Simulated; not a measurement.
# The crystal structure of Sc₅Ge₄

Sc₅Ge₄ (space group Pnma, No. 62), a = 7.163 Å, b = 13.774 Å and c = 7.233 Å. Cell and atoms were relaxed with r²SCAN.

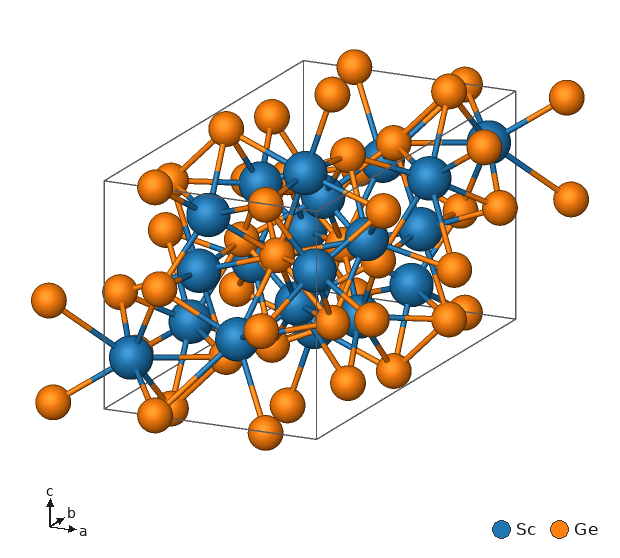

The frame is the conventional cell. Atoms beyond the cell are drawn where they complete the neighbours of those inside.

Of the 20 Sc atoms in the cell, 8 have six Ge neighbours, 2.71–2.85 Å away. 8 have seven Ge neighbours, six at 2.81–3.02 Å and one at 3.41 Å, at the corners of a distorted pentagonal bipyramid. The other 4 have six Ge neighbours, two at 2.76–2.77 Å and four at 2.86–2.89 Å, at the corners of an octahedron. The bonds link all atoms into one three-dimensional net.

The conventional cell holds 4 formula units in 713.6 Å³, which makes a density of 4.80 g/cm³. The run says nothing on whether this crystal structure is the stable one.

Run time: 20 min on 4 threads of Arm Neoverse V1, shared host (cell relaxation, r2SCAN, Sc5Ge4, 36 atoms, k-mesh 6×3×6, cutoff 500 eV).
